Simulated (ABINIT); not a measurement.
# AgBr (Fm-3m): G0W0 with ABINIT, start to end, part 3 of 3

How does a plane-wave GW calculation on AgBr (Fm-3m) run from the first input to the gap?

ABINIT 10.8.3; PBE and many-body steps on it, plane waves. Known limits of the many-body steps: not at the basis limit; d shell near the gap, gap tends to lie low; no spin-orbit coupling; coarse k mesh.

So far. Step 4 (Empty states on the mesh, 4×4×4 mesh, 144 bands): On this mesh the gap is 0.672 eV. Step 5 (Screening, 4×4×4 mesh, 136 bands, screening to 163.3 eV): Local fields lower ε∞ by 7 %. On a Γ-centred mesh this coarse the value itself is usually too large, while a short band sum pulls it down.

The database entry behind the starting cell differs from later determinations by our own check (about 0.6 % short of the room-temperature cell), so it need not match the best structure at ambient conditions.

### 6. Self-energy, 4×4×4 mesh, 136 bands, screening to 163.3 eV

The self-energy is evaluated for the states that the input lists, and the levels follow from it, in one-shot runs by the linearised quasiparticle equation.

This step: G0W0 on PBE, plane waves, norm-conserving pseudopotentials.

The input, run.abi:

```
acell 3*1.0 Angstrom
rprim 
  -0.000000000000 2.870150000000 2.870150000000
  2.870150000000 0.000000000000 2.870150000000
  2.870150000000 2.870150000000 0.000000000000
ntypat 2
znucl 47 35
natom 2
typat 1 2
xred 
  0.000000000000 0.000000000000 0.000000000000
  0.500000000000 0.500000000000 0.500000000000
pp_dirpath "pseudos"
pseudos "Ag.upf, Br.upf"
ecut 37
ngkpt 4 4 4
nshiftk 1
shiftk 0 0 0
kptopt 1
chksymbreak 0
istwfk *1
occopt 1
irdwfk 1
optdriver 4
nband 136
gwcalctyp 0
ecutsigx 37
symsigma 1
nkptgw 2
kptgw 
  0.5000000000 0.0000000000 0.0000000000
  0.0000000000 0.0000000000 0.0000000000
bdgw 
  12 15
  11 17
ecuteps 6
irdscr 1
ppmodel 1
indata_prefix "in"
outdata_prefix "out"
tmpdata_prefix "tmp"
```

Command:

```console
> OMP_NUM_THREADS=1 mpirun -n 4 abinit run.abi > log
```

Numbers of over 12 decimals in the logs are rounded to 6 here.

Output:

```text
.Version 10.8.3 of ABINIT. v10.8.2 released Aug 2026.

 Symmetries : space group Fm -3 m (#225); Bravais cF (face-center cubic)
[... echo of the input left out ...]
== DATASET  1 ==================================================================
-   mpi_nproc: 4, omp_nthreads: 1 (-1 if OMP is not activated)

--- !DatasetInfo
iteration_state: {dtset: 1, }
dimensions: {natom: 2, nkpt: 8, mband: 136, nsppol: 1, nspinor: 1, nspden: 1, mpw: 3479, }
cutoff_energies: {ecut:  37.0, pawecutdg:  -1.0, }
electrons: {nelect:   2.60000000E+01, charge:   0.00000000E+00, occopt:   1.00000000E+00, tsmear:   1.00000000E-02, }

 SIGMA: Calculation of the GW corrections

 Based on a program developped by R.W. Godby, V. Olevano, G. Onida, and L. Reining.
 Incorporated in ABINIT by V. Olevano, G.-M. Rignanese, and M. Torrent.
.Using double precision arithmetic ; gwpc =  8

[... cell and pseudopotentials left out ...]
--------------------------------------------------------------------------------

 ==== K-mesh for the wavefunctions ====
 Number of points in the irreducible wedge :     8
[... list of points left out ...]
 Together with 48 symmetry operations and time-reversal symmetry
 yields    64 points in the full Brillouin Zone.

 ==== Q-mesh for screening function ====
 Number of points in the irreducible wedge :     8
[... list of points left out ...]
 Together with 48 symmetry operations and time-reversal symmetry
 yields    64 points in the full Brillouin Zone.

 vcoul_init : cutoff-mode = AUXILIARY_FUNCTION
 q-points for optical limit:   1
     1)      0.000010    0.000020    0.000030
 setmesh: FFT mesh size selected  =    45x   45x   45
          total number of points  =        91125

 Number of electrons calculated from density =   26.0000; Expected =   26.0000
 average of density, n =  0.081477
 r_s =    1.4310
 omega_plasma =   27.5342 [eV]

 === KS Band Gaps ===
  >>>> For spin  1
   Minimum direct gap =   2.6040 [eV], located at k-point      :   0.0000  0.0000  0.0000
   Fundamental gap    =   0.6721 [eV], Top of valence bands at :   0.5000  0.0000  0.0000
                                       Bottom of conduction at :   0.0000  0.0000  0.0000
 SIGMA fundamental parameters:
 PLASMON POLE MODEL  1
 number of plane-waves for SigmaX                 3479
 number of plane-waves for SigmaC and W            229
 number of plane-waves for wavefunctions          3479
 number of bands                                   136
 number of independent spin polarizations            1
 number of spinorial components                      1
 number of k-points in IBZ                           8
 number of q-points in IBZ                           8
 number of symmetry operations                      48
 number of k-points in BZ                           64
 number of q-points in BZ                           64
 number of frequencies for dSigma/dE                 9
 frequency step for dSigma/dE [eV]                0.25
 number of omega for Sigma on real axis              0
 max omega for Sigma on real axis  [eV]           0.00
 zcut for avoiding poles [eV]                     0.10

 EPSILON^-1 parameters (SCR file):
 dimension of the eps^-1 matrix on file            229
 dimension of the eps^-1 matrix used               229
 number of plane-waves for wavefunctions          3479
 number of bands                                   136
 number of q-points in IBZ                           8
 number of frequencies                               2
 number of real frequencies                          1
 number of imag frequencies                          1

 matrix elements of self-energy operator (all in [eV])

 Perturbative Calculation

--- !SelfEnergy_ee
iteration_state: {dtset: 1, }
kpoint     : [   0.500,    0.000,    0.000, ]
spin       : 1
KS_gap     :    3.739
QP_gap     :    4.528
Delta_QP_KS:    0.789
data: !SigmaeeData |
     Band     E0 <VxcDFT>   SigX SigC(E0)      Z dSigC/dE  Sig(E)    E-E0       E
       12   4.902 -19.825 -24.070   3.368   0.798  -0.253 -20.525  -0.699   4.202
       13   4.902 -19.825 -24.070   3.368   0.798  -0.253 -20.525  -0.699   4.202
       14   8.640  -8.808  -4.761  -3.939   0.832  -0.202  -8.719   0.089   8.730
       15  11.496 -13.328  -7.291  -5.128   0.798  -0.253 -12.602   0.726  12.222

--- !SelfEnergy_ee
iteration_state: {dtset: 1, }
kpoint     : [   0.000,    0.000,    0.000, ]
spin       : 1
KS_gap     :    2.604
QP_gap     :    3.764
Delta_QP_KS:    1.160
data: !SigmaeeData |
     Band     E0 <VxcDFT>   SigX SigC(E0)      Z dSigC/dE  Sig(E)    E-E0       E
       11   2.970 -13.222 -16.694   2.339   0.798  -0.253 -14.127  -0.905   2.065
       12   2.970 -13.222 -16.694   2.339   0.798  -0.253 -14.127  -0.905   2.065
       13   2.970 -13.222 -16.694   2.339   0.798  -0.253 -14.127  -0.905   2.065
       14   5.574 -10.605  -6.493  -3.804   0.826  -0.211 -10.350   0.254   5.828
       15  14.829 -11.431  -6.553  -4.369   0.819  -0.221 -11.014   0.416  15.245
       16  14.829 -11.431  -6.553  -4.369   0.819  -0.221 -11.014   0.416  15.245
       17  14.829 -11.431  -6.553  -4.369   0.819  -0.221 -11.014   0.416  15.245

== END DATASET(S) ==============================================================
================================================================================

 -outvars: echo values of variables after computation  --------
           etotal      0.0000000000E+00
            nband         136
             nkpt           8
          spgroup         225
 [... the other variables as echoed above ...]

 Calculation completed.
```

Elapsed: 13 s, on 4 MPI ranks of Arm Neoverse V1, shared host; peak memory 0.99 GiB; 53 s of CPU time.

Numbers from this step:

| Item | Value |
| --- | --- |
| G0W0 gap on the points computed | 1.626 eV |
| starting gap on the mesh | 0.6721 eV |
| k of the valence top | 0.5, 0, 0 |
| k of the conduction bottom | 0, 0, 0 |
| Z at the valence top | 0.798 |
| Z at the conduction bottom | 0.826 |
| least direct G0W0 gap on the computed points | 3.763 eV |

The gap on the mesh goes from 0.67 eV to 1.63 eV, a correction of +0.95 eV.

Limits: finite bands, cutoff and mesh; d shell near the gap, gap tends to lie low; no spin-orbit coupling; coarse k mesh. v1 is the top filled band, c1 the lowest empty one. Levels before and after the correction, in eV, zero at the valence-band top of each column:

```csv
,conduction bottom,valence top
Kohn-Sham,0.67,0.00
G0W0,1.63,0.00
```

```csv
,level,energy (eV)
Kohn-Sham,(0.5 0 0) v2-v1,0.000
Kohn-Sham,(0.5 0 0) c1,3.739
Kohn-Sham,(0.5 0 0) c2,6.595
Kohn-Sham,Γ v3-v1,-1.932
Kohn-Sham,Γ c1,0.672
Kohn-Sham,Γ c2-c4,9.927
G0W0,(0.5 0 0) v2-v1,0.000
G0W0,(0.5 0 0) c1,4.528
G0W0,(0.5 0 0) c2,8.020
G0W0,Γ v3-v1,-2.137
G0W0,Γ c1,1.626
G0W0,Γ c2-c4,11.043
```

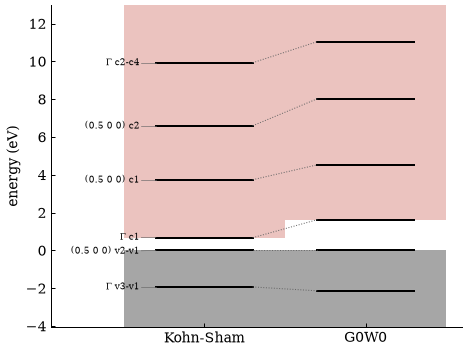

Levels before and after the correction. Shaded: valence and conduction bands.

### 7. Where the time went

Times are wall times on 4 MPI ranks of Arm Neoverse V1, shared host, good to a factor of about two.

```csv
step,time,share,memory (GiB)
ground state,12 s,8 %,0.32
bands along the symmetry lines,18 s,12 %,0.3
empty states on the mesh,66 s,43 %,2.8
screening,43 s,28 %,1.0
self-energy,13 s,9 %,0.99
```

### 8. What came out

| Property | Result |
| --- | --- |
| PBE gap | 0.67 eV, indirect |
| G0W0 gap on the mesh | 1.63 eV |
| GW settings | 4×4×4 mesh, 136 bands, screening to 163.3 eV, Godby-Needs plasmon pole |
| known limits | not at the basis limit; d shell near the gap, gap tends to lie low; no spin-orbit coupling; coarse k mesh |

What this shows: G0W0 moves the gap on the mesh from 0.67 eV to 1.63 eV (+0.95 eV), with Z of 0.80 and 0.83 at the edges. Local fields lower the RPA ε∞ on this mesh from 7.37 to 6.82; a Γ-centred mesh this coarse tends to raise both, most where the direct gap is narrow, while a short band sum lowers them. Only 2 of the mesh's irreducible points were corrected, so a valley elsewhere could overtake. The dearest step here is «empty states on the mesh». Bands and cutoff are finite, so the gap is not at the basis limit. The miss can reach some tenths of an eV and take either sign; the mesh is an error of its own. In the G0W0 run levels were corrected at 2 k points alone, so a gap called «on the mesh» is the least over those, and an edge elsewhere would be missed. The 4×4×4 mesh is coarse for this cell, which bears on the long-range parts of exchange and screening. A d shell, filled or nearly so, lies near the gap. One-shot GW converges very slowly in bands there, not always from below, and on a semilocal start the gap tends to come out low; starts rich in exact exchange can overshoot instead. The many-body steps are scalar-relativistic: spin-orbit coupling is not in them.

[Paths, hosts, dates, memory and timing lines, banners, echoed tables and standing remarks are left out of the program output.]

[Logs are printed without paths, hosts, clocks, repeated set-up lines and the standing remarks that a program may print on its own settings, such as how far it seeks lower states.]

[Runs of the session that timed out or met a known fault of the program may be left out.]

[Hosts, paths, dates, database ids (printed as entryN), source tags and the programs' standing remarks are cut or masked in the printed files.]

[G0W0 gaps are taken among the corrected bands and points alone; a level outside them can change the order at an edge.]

[Where the unnamed code stands beside ABINIT at settings called matched, ABINIT's density can come from a denser mesh and the files from another edition; pairs whose starting gaps differed by over 0.03 eV were left out, so agreement reads better than it is.]
